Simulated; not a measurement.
# Run report: Zr8SiO16F3, geometry relaxation (part 1 of 4)

Zr8SiO16F3 (slab, 28 atoms in the cell), computed with DFT PBEsol, scalar-relativistic, plane waves, PAW, PAW set soft_1, spin-polarised.

The structure derives from a Materials Project entry. The input holds or restrains some coordinates. Forces given for the steps count only the free coordinates. It belongs to a series of runs on one base structure; here: end point A relaxed. Figures and captions count atoms from 1; the log counts them from 0 in places.

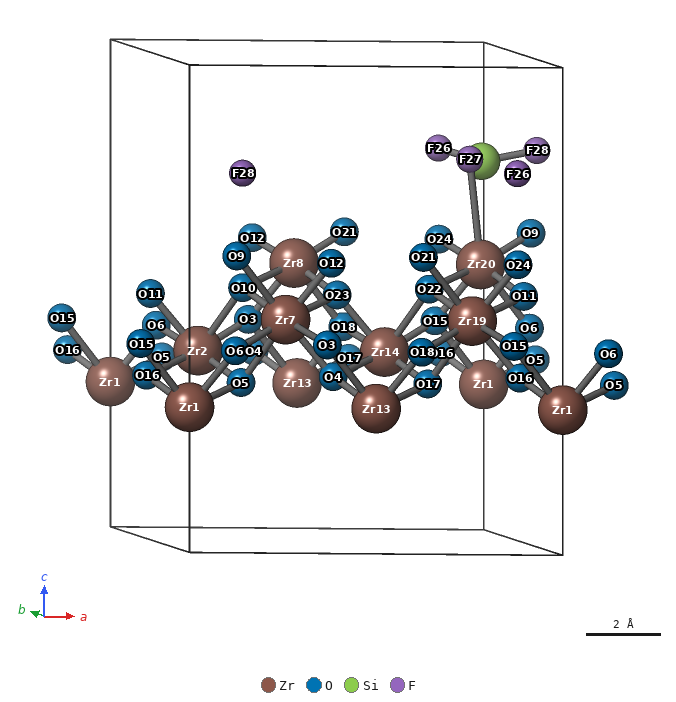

Figure 1. The starting structure (ball-and-stick view of the cell of the calculation, with the vacuum cut short, seen slightly off an axis; bonded neighbours outside the cell are drawn too; atoms are numbered from 1 in the order of the input). An atom can appear more than once, as a periodic image.

Input
```yaml
crystal:
  lattice:
    - [10.182814, 0.0, 0.0]
    - [-2.545704, 5.812303, 0.0]
    - [0.0, 0.0, 16.123437]
  atoms:
    - { symbol: Zr, position: [0.0, 0.0, 0.0620215] }
    - { symbol: Zr, position: [0.1489789, 0.5959156, 0.1329909] }
    - { symbol: O, position: [0.3380076, 0.8520305, 0.1758245] }
    - { symbol: O, position: [0.4390287, 0.2561149, 0.1048551] }
    - { symbol: O, position: [0.2099502, 0.3398007, 0.0901574] }
    - { symbol: O, position: [0.1089291, 0.9357163, 0.1611268] }
    - { symbol: Zr, position: [0.2979578, 0.1918312, 0.2039603] }
    - { symbol: Zr, position: [0.4469367, 0.7877468, 0.2749298] }
    - { symbol: O, position: [0.1359654, 0.0438617, 0.3177633] }
    - { symbol: O, position: [0.2369865, 0.4479461, 0.2467939] }
    - { symbol: O, position: [0.007908, 0.5316318, 0.2320962] }
    - { symbol: O, position: [0.4068869, 0.1275474, 0.3030656] }
    - { symbol: Zr, position: [0.5, 0.0, 0.0620215] }
    - { symbol: Zr, position: [0.6489789, 0.5959156, 0.1329909] }
    - { symbol: O, position: [0.8380076, 0.8520305, 0.1758245] }
    - { symbol: O, position: [0.9390287, 0.2561149, 0.1048551] }
    - { symbol: O, position: [0.7099502, 0.3398007, 0.0901574] }
    - { symbol: O, position: [0.6089291, 0.9357163, 0.1611268] }
    - { symbol: Zr, position: [0.7979578, 0.1918312, 0.2039603] }
    - { symbol: Zr, position: [0.9469367, 0.7877468, 0.2749298] }
    - { symbol: O, position: [0.6359654, 0.0438617, 0.3177633] }
    - { symbol: O, position: [0.7369865, 0.4479461, 0.2467939] }
    - { symbol: O, position: [0.507908, 0.5316318, 0.2320962] }
    - { symbol: O, position: [0.9068869, 0.1275474, 0.3030656] }
    - { symbol: Si, position: [0.9924313, 0.9906203, 0.4418064], spin: 1.0 }
    - { symbol: F, position: [0.9120468, 1.1580462, 0.4565055] }
    - { symbol: F, position: [0.903498, 0.7214458, 0.4565055] }
    - { symbol: F, position: [1.161749, 1.0923691, 0.4565055] }
magnetization:
  spin_polarized: true
basis:
  ecutwfc: 420.0
kpoints:
  mp_grid: { grid: [1, 2, 1] }
hamiltonian:
  xc: pbesol
  pseudopotentials: { kind: paw, paw: { folder: soft_1 } }
scf:
  occupations: { method: gaussian, width: 0.02 }
  lower_state_search: "off"
relax:
  f_tol: 0.03
  max_steps: 60
  adjacent_minimum: "off"
  constraints: [{ sites: [0, 4, 12, 16] }]
```

Machine: 4 threads of Arm Neoverse V1, 24 GiB of memory available, shared host.

Launch command:
```bash
dft run input.yaml --threads 4 --pin off --max-ram 10240MiB --backend cpu --events-out ev --progress --plain --runs-dir out
```

The program's output
```
Warning: [file] the record states the generating functional pbe (its physics header spells it `PBE`), which answers neither for hamiltonian.xc's functional nor for the pbesol family's — results may be inconsistent (PPs are generated against a specific XC)
Warning: [file] the record states the generating functional pbe (its physics header spells it `PBE`), which answers neither for hamiltonian.xc's functional nor for the pbesol family's — results may be inconsistent (PPs are generated against a specific XC)
Warning: [file] the record states the generating functional pbe (its physics header spells it `PBE`), which answers neither for hamiltonian.xc's functional nor for the pbesol family's — results may be inconsistent (PPs are generated against a specific XC)
Warning: [file] the record states the generating functional pbe (its physics header spells it `PBE`), which answers neither for hamiltonian.xc's functional nor for the pbesol family's — results may be inconsistent (PPs are generated against a specific XC)
Engine: dft, aarch64-unknown-linux-gnu
Pseudopotentials: kind: paw
Pseudopotential: Zr, paw, valence charge 12, recommended cutoff 420 eV (normal), [file]
Pseudopotential: O, paw, valence charge 6, recommended cutoff 420 eV (normal), [file]
Pseudopotential: Si, paw, valence charge 4, recommended cutoff 420 eV (normal), [file]
Pseudopotential: F, paw, valence charge 7, recommended cutoff 420 eV (normal), [file]
Functional definition: PBEsol
  exchange = pbesol_x
  correlation = pbesol_c
Crystal: 28 atoms, lattice volume = 954.275 Å³
Basis set: ecut = 420 eV, 18617 PW (Γ), exchange–correlation on 144×90×216 points (8 copies of the dense FFT grid, shifted against one another)
Bands: 137, of which v1, the nominal top of the filled ones, is band 109 counted from 1 (108 counted from 0)
Symmetry: 1 space group operations
Space group: P1 (ITA 1), of the structure as read, at distance tolerance 9.8e-5 Å
Magnetic group: BNS 1.1 (UNI 1), of the structure as read, at distance tolerance 9.8e-5 Å
k-points: 2
Non-local potential: Zr, projectors of the file, l = 0: 3, l = 1: 2, l = 2: 2, l = 3: 1
Non-local potential: O, projectors of the file, l = 0: 2, l = 1: 2, l = 2: 1
Non-local potential: Si, projectors of the file, l = 0: 2, l = 1: 2, l = 2: 1
Non-local potential: F, projectors of the file, l = 0: 2, l = 1: 2, l = 2: 1
PAW form: soft (Blöchl's): semilocal exchange-correlation on the pseudo side does not see the compensation charge
PAW frozen core: Zr, regenerated for the run's functional, and the local potential with it (the file was generated under x = pbe(κ = 0.804, μ = 0.2195149727645171), c = pbe(β = 0.06672455060314922))
PAW frozen core: O, regenerated for the run's functional, and the local potential with it (the file was generated under x = pbe(κ = 0.804, μ = 0.2195149727645171), c = pbe(β = 0.06672455060314922))
PAW frozen core: Si, regenerated for the run's functional, and the local potential with it (the file was generated under x = pbe(κ = 0.804, μ = 0.2195149727645171), c = pbe(β = 0.06672455060314922))
PAW frozen core: F, regenerated for the run's functional, and the local potential with it (the file was generated under x = pbe(κ = 0.804, μ = 0.2195149727645171), c = pbe(β = 0.06672455060314922))
PAW one-centre angular grid: Zr, 590 points (default); XC on 64 Gauss nodes
PAW one-centre angular grid: O, 110 points (default); XC on 64 Gauss nodes
PAW one-centre angular grid: Si, 110 points (default); XC on 64 Gauss nodes
PAW one-centre angular grid: F, 110 points (default); XC on 64 Gauss nodes
Initial density: superposition of atomic densities (neutral atoms: chi_scale 0, normalization atom)
Starting moments: Σ|m| = 1 μB on 1 of 28 sites
Initial wavefunctions: pseudopotential atomic-orbital guess
Functional: x = pbesol(κ = 0.804, μ = 0.12345679012345678), c = pbesol(β = 0.046)
SCF iter   1: F=—  HF=-45089.093647 eV  |F-HF|=—  |Δ(HF+E_count)|=         —  Δρ=5.75e-2 (↑5.75e-2 ↓5.68e-2)  dr2=2.16e2  dr2_m=1.28e-1  M=1.000 μB ∫|m|=1.036 μB  β_m=0.30  ethr=3.10e-3  ⟨swp⟩=6.8  Hψ=2220  notcnv=0  defer=43
preconditioner: auto → Resta (q_TF=auto, 2.132 Å⁻¹)  ε∞=2.9  [insulator: Δε(μ)=0.290 eV  Ē_g=9.373 eV  σ=0.020 eV  W_gap=1.00  n_scr=152 (ndim 8)  ℏωp=12.9 eV  f_vac=0.516  D(μ)=0.00/eV (n_scr^D=0)  ε∞_Penn≈2.9  vacuum switching on, ρ_ref=6.4e-3 e/Å³]
spin=Collinear: Resta preconditioning applied to the charge; magnetization (m = ρ↑ − ρ↓) channel mixes plain (no charge-response kernel on spin).
SCF iter   2: F=—  HF=-45045.448111 eV  |F-HF|=—  |Δ(HF+E_count)|=    4.36e1  Δρ=2.15e-2 (↑2.15e-2 ↓2.04e-2)  dr2=2.54e1  dr2_m=7.99e-2  M=0.001 μB ∫|m|=0.239 μB  β_m=0.30  ethr=3.10e-3  ⟨swp⟩=4.0  Hψ=1275  notcnv=0  defer=84
SCF iter   3: F=—  HF=-45043.207512 eV  |F-HF|=—  |Δ(HF+E_count)|=    2.24e0  Δρ=1.66e-2 (↑1.66e-2 ↓1.63e-2)  dr2=2.17e1  dr2_m=3.88e-2  M=0.000 μB ∫|m|=0.214 μB  β_m=0.30  ethr=3.10e-3  ⟨swp⟩=3.0  Hψ=933  notcnv=0  defer=80
SCF iter   4: F=—  HF=-45041.691210 eV  |F-HF|=—  |Δ(HF+E_count)|=    1.52e0  Δρ=1.65e-2 (↑1.65e-2 ↓1.63e-2)  dr2=1.66e1  dr2_m=1.89e-2  M=0.009 μB ∫|m|=0.200 μB  β_m=0.30  ethr=3.10e-3  ⟨swp⟩=3.0  Hψ=918  notcnv=0  defer=82
SCF iter   5: F=—  HF=-45041.287512 eV  |F-HF|=—  |Δ(HF+E_count)|=   4.04e-1  Δρ=1.07e-2 (↑1.06e-2 ↓1.07e-2)  dr2=1.38e1  dr2_m=9.16e-3  M=0.000 μB ∫|m|=0.193 μB  β_m=0.30  ethr=3.10e-3  ⟨swp⟩=2.5  Hψ=719  notcnv=0  defer=80
SCF iter   6: F=—  HF=-45040.432287 eV  |F-HF|=—  |Δ(HF+E_count)|=   8.55e-1  Δρ=6.58e-3 (↑6.57e-3 ↓6.58e-3)  dr2=3.77e0  dr2_m=5.05e-3  M=0.003 μB ∫|m|=0.152 μB  β_m=0.30  ethr=3.10e-3  ⟨swp⟩=2.0  Hψ=666  notcnv=0  defer=80
SCF iter   7: F=—  HF=-45040.740405 eV  |F-HF|=—  |Δ(HF+E_count)|=   3.08e-1  Δρ=8.78e-3 (↑8.44e-3 ↓8.78e-3)  dr2=9.12e0  dr2_m=2.87e-3  M=0.000 μB ∫|m|=0.176 μB  β_m=0.30  ethr=1.74e-3  ⟨swp⟩=2.0  Hψ=540  notcnv=0  defer=80
SCF iter   8: F=—  HF=-45040.429098 eV  |F-HF|=—  |Δ(HF+E_count)|=   3.11e-1  Δρ=5.56e-3 (↑5.34e-3 ↓5.56e-3)  dr2=3.01e0  dr2_m=2.00e-3  M=0.013 μB ∫|m|=0.117 μB  β_m=0.30  ethr=1.74e-3  ⟨swp⟩=2.0  Hψ=636  notcnv=0  defer=80
SCF iter   9: F=—  HF=-45040.413000 eV  |F-HF|=—  |Δ(HF+E_count)|=   1.61e-2  Δρ=3.24e-3 (↑3.24e-3 ↓3.23e-3)  dr2=8.14e-1  dr2_m=1.05e-3  M=0.022 μB ∫|m|=0.107 μB  β_m=0.30  ethr=1.39e-3  ⟨swp⟩=1.0  Hψ=468  notcnv=0  defer=80
Mixer restart at iter 9: flushing history
spin-set hold released at iteration 9 (site moments contracting): the magnetisation degrees of freedom join the quasi-Newton model from the next iteration; the mixer history was flushed
SCF iter  10: F=—  HF=-45040.802698 eV  |F-HF|=—  |Δ(HF+E_count)|=   3.90e-1  Δρ=7.84e-3 (↑7.80e-3 ↓7.84e-3)  dr2=6.50e0  dr2_m=9.11e-4  M=-0.001 μB ∫|m|=0.079 μB  β_m=0.14  ethr=3.75e-4  ⟨swp⟩=2.0  Hψ=900  notcnv=0  defer=80  recentre
SCF iter  11: F=—  HF=-45040.388571 eV  |F-HF|=—  |Δ(HF+E_count)|=   4.14e-1  Δρ=1.45e-3 (↑1.09e-3 ↓1.45e-3)  dr2=1.48e-1  dr2_m=1.22e-3  M=0.038 μB ∫|m|=0.109 μB  β_m=0.36  ethr=3.75e-4  ⟨swp⟩=2.5  Hψ=738  notcnv=0  defer=80
SCF iter  12: F=—  HF=-45040.446587 eV  |F-HF|=—  |Δ(HF+E_count)|=   5.80e-2  Δρ=5.47e-3 (↑5.47e-3 ↓4.65e-3)  dr2=2.65e0  dr2_m=2.33e-3  M=0.037 μB ∫|m|=0.189 μB  β_m=0.36  ethr=6.81e-5  ⟨swp⟩=2.5  Hψ=867  notcnv=0  defer=80  recentre
SCF iter  13: F=—  HF=-45040.394768 eV  |F-HF|=—  |Δ(HF+E_count)|=   5.18e-2  Δρ=2.82e-3 (↑2.82e-3 ↓1.00e-3)  dr2=2.45e-1  dr2_m=1.61e-2  M=0.245 μB ∫|m|=0.333 μB  β_m=0.15  ethr=6.81e-5  ⟨swp⟩=2.0  Hψ=658  notcnv=0  defer=80
SCF iter  14: F=—  HF=-45040.403702 eV  |F-HF|=—  |Δ(HF+E_count)|=   8.93e-3  Δρ=4.20e-3 (↑4.20e-3 ↓3.65e-3)  dr2=4.08e-2  dr2_m=1.31e-1  M=0.742 μB ∫|m|=0.904 μB  β_m=0.47  ethr=6.81e-5  ⟨swp⟩=1.5  Hψ=470  notcnv=0  defer=80
SCF iter  15: F=—  HF=-45040.423866 eV  |F-HF|=—  |Δ(HF+E_count)|=   2.02e-2  Δρ=5.29e-3 (↑5.29e-3 ↓3.74e-3)  dr2=9.88e-2  dr2_m=1.74e-1  M=0.911 μB ∫|m|=1.160 μB  β_m=0.58  ethr=1.88e-5  ⟨swp⟩=2.0  Hψ=486  notcnv=0  defer=80
SCF iter  16: F=—  HF=-45040.473030 eV  |F-HF|=—  |Δ(HF+E_count)|=   4.92e-2  Δρ=4.18e-3 (↑4.18e-3 ↓3.97e-3)  dr2=1.95e-2  dr2_m=1.42e-1  M=0.993 μB ∫|m|=1.697 μB  β_m=0.66  ethr=1.88e-5  ⟨swp⟩=3.0  Hψ=731  notcnv=0  defer=80
SCF iter  17: F=—  HF=-45040.579692 eV  |F-HF|=—  |Δ(HF+E_count)|=   1.07e-1  Δρ=4.95e-3 (↑4.95e-3 ↓3.57e-3)  dr2=1.20e-1  dr2_m=1.50e-1  M=1.000 μB ∫|m|=2.255 μB  β_m=0.54  ethr=8.98e-6  ⟨swp⟩=3.5  Hψ=1070  notcnv=0  defer=80
SCF iter  18: F=—  HF=-45040.675437 eV  |F-HF|=—  |Δ(HF+E_count)|=   9.57e-2  Δρ=4.27e-3 (↑4.27e-3 ↓3.38e-3)  dr2=1.36e-1  dr2_m=1.12e-1  M=1.000 μB ∫|m|=2.539 μB  β_m=0.25  ethr=8.98e-6  ⟨swp⟩=4.2  Hψ=1098  notcnv=0  defer=80
[...]
  greatest PAW one-centre occupation: 0.996 electrons in one spin orbital (limit 2), on the Zr atom at site 6 (counted from 0), in its partial waves of l = 0
relax step   1: F+E_penalty+E_count = -45040.74577874 eV  Δ(F+E_penalty+E_count) = +0.000e0 eV  max|allowed force component| = 4.805e0 eV/Å  Δτ_max = 0.0000 Å  (32 SCF iters, dr2 threshold 2.25e-5 eV, accepted)
Initial density: handed on by an earlier stage of this run
Starting moments: Σ|m| = 1 μB on 1 of 28 sites; this step starts from the density that it was given
Initial wavefunctions: those handed on with the density
preconditioner: auto → Resta (q_TF=auto, 2.132 Å⁻¹)  ε∞=3.4  [insulator: Δε(μ)=0.398 eV  Ē_g=9.504 eV  σ=0.020 eV  W_gap=1.00  n_scr=152 (ndim 8)  ℏωp=14.6 eV  f_vac=0.555  D(μ)=0.00/eV (n_scr^D=0)  ε∞_Penn≈3.4  vacuum switching on, ρ_ref=6.6e-3 e/Å³]
spin=Collinear: Resta preconditioning applied to the charge; magnetization (m = ρ↑ − ρ↓) channel mixes plain (no charge-response kernel on spin).
  greatest PAW one-centre occupation: 0.996 electrons in one spin orbital (limit 2), on the Zr atom at site 1 (counted from 0), in its partial waves of l = 0
relax step   2: F+E_penalty+E_count = -45047.54578115 eV  Δ(F+E_penalty+E_count) = -6.800e0 eV  max|allowed force component| = 2.748e0 eV/Å  Δτ_max = 0.1992 Å  (16 SCF iters, dr2 threshold 1.00e-4 eV, accepted)
preconditioner: auto → Resta (q_TF=auto, 2.132 Å⁻¹)  ε∞=3.2  [insulator: Δε(μ)=0.197 eV  Ē_g=9.891 eV  σ=0.020 eV  W_gap=1.00  n_scr=152 (ndim 8)  ℏωp=14.6 eV  f_vac=0.561  D(μ)=0.00/eV (n_scr^D=0)  ε∞_Penn≈3.2  vacuum switching on, ρ_ref=7.1e-3 e/Å³]
spin=Collinear: Resta preconditioning applied to the charge; magnetization (m = ρ↑ − ρ↓) channel mixes plain (no charge-response kernel on spin).
relax step   3: F+E_penalty+E_count = -45052.33803091 eV  Δ(F+E_penalty+E_count) = -4.792e0 eV  max|allowed force component| = 2.490e0 eV/Å  Δτ_max = 0.1946 Å  (20 SCF iters, dr2 threshold 1.00e-4 eV, accepted)
preconditioner: auto → Resta (q_TF=auto, 2.132 Å⁻¹)  ε∞=3.1  [insulator: Δε(μ)=0.280 eV  Ē_g=10.028 eV  σ=0.020 eV  W_gap=1.00  n_scr=152 (ndim 8)  ℏωp=14.6 eV  f_vac=0.575  D(μ)=0.00/eV (n_scr^D=0)  ε∞_Penn≈3.1  vacuum switching on, ρ_ref=7.3e-3 e/Å³]
spin=Collinear: Resta preconditioning applied to the charge; magnetization (m = ρ↑ − ρ↓) channel mixes plain (no charge-response kernel on spin).
relax step   4: F+E_penalty+E_count = -45054.60740797 eV  Δ(F+E_penalty+E_count) = -2.269e0 eV  max|allowed force component| = 3.181e0 eV/Å  Δτ_max = 0.1949 Å  (11 SCF iters, dr2 threshold 1.00e-4 eV, accepted)
preconditioner: auto → Resta (q_TF=auto, 2.132 Å⁻¹)  ε∞=3.1  [insulator: Δε(μ)=0.243 eV  Ē_g=10.150 eV  σ=0.020 eV  W_gap=1.00  n_scr=152 (ndim 8)  ℏωp=14.6 eV  f_vac=0.582  D(μ)=0.00/eV (n_scr^D=0)  ε∞_Penn≈3.1  vacuum switching on, ρ_ref=7.5e-3 e/Å³]
spin=Collinear: Resta preconditioning applied to the charge; magnetization (m = ρ↑ − ρ↓) channel mixes plain (no charge-response kernel on spin).
relax step   5: F+E_penalty+E_count = -45056.26103657 eV  Δ(F+E_penalty+E_count) = -1.654e0 eV  max|allowed force component| = 1.145e0 eV/Å  Δτ_max = 0.1934 Å  (10 SCF iters, dr2 threshold 1.00e-4 eV, accepted)
preconditioner: auto → Resta (q_TF=auto, 2.132 Å⁻¹)  ε∞=3.0  [insulator: Δε(μ)=0.202 eV  Ē_g=10.192 eV  σ=0.020 eV  W_gap=1.00  n_scr=152 (ndim 8)  ℏωp=14.6 eV  f_vac=0.585  D(μ)=0.00/eV (n_scr^D=0)  ε∞_Penn≈3.0  vacuum switching on, ρ_ref=7.5e-3 e/Å³]
spin=Collinear: Resta preconditioning applied to the charge; magnetization (m = ρ↑ − ρ↓) channel mixes plain (no charge-response kernel on spin).
  greatest PAW one-centre occupation: 0.996 electrons in one spin orbital (limit 2), on the Zr atom at site 13 (counted from 0), in its partial waves of l = 0
relax step   6: F+E_penalty+E_count = -45057.15084443 eV  Δ(F+E_penalty+E_count) = -8.898e-1 eV  max|allowed force component| = 1.466e0 eV/Å  Δτ_max = 0.1915 Å  (9 SCF iters, dr2 threshold 1.00e-4 eV, accepted)
preconditioner: auto → Resta (q_TF=auto, 2.132 Å⁻¹)  ε∞=3.0  [insulator: Δε(μ)=0.185 eV  Ē_g=10.280 eV  σ=0.020 eV  W_gap=1.00  n_scr=152 (ndim 8)  ℏωp=14.6 eV  f_vac=0.589  D(μ)=0.00/eV (n_scr^D=0)  ε∞_Penn≈3.0  vacuum switching on, ρ_ref=7.7e-3 e/Å³]
spin=Collinear: Resta preconditioning applied to the charge; magnetization (m = ρ↑ − ρ↓) channel mixes plain (no charge-response kernel on spin).
relax step   7: F+E_penalty+E_count = -45057.90019005 eV  Δ(F+E_penalty+E_count) = -7.493e-1 eV  max|allowed force component| = 8.105e-1 eV/Å  Δτ_max = 0.1949 Å  (8 SCF iters, dr2 threshold 1.00e-4 eV, accepted)
preconditioner: auto → Resta (q_TF=auto, 2.132 Å⁻¹)  ε∞=3.0  [insulator: Δε(μ)=0.163 eV  Ē_g=10.415 eV  σ=0.020 eV  W_gap=1.00  n_scr=152 (ndim 8)  ℏωp=14.6 eV  f_vac=0.593  D(μ)=0.00/eV (n_scr^D=0)  ε∞_Penn≈3.0  vacuum switching on, ρ_ref=7.9e-3 e/Å³]
spin=Collinear: Resta preconditioning applied to the charge; magnetization (m = ρ↑ − ρ↓) channel mixes plain (no charge-response kernel on spin).
```

Cost: the PBEsol relaxation behind this (28 atoms in its input) took 3.7 min of wall time on 4 threads of Arm Neoverse V1. The machine was shared, so the time is rough. The program was a development build.
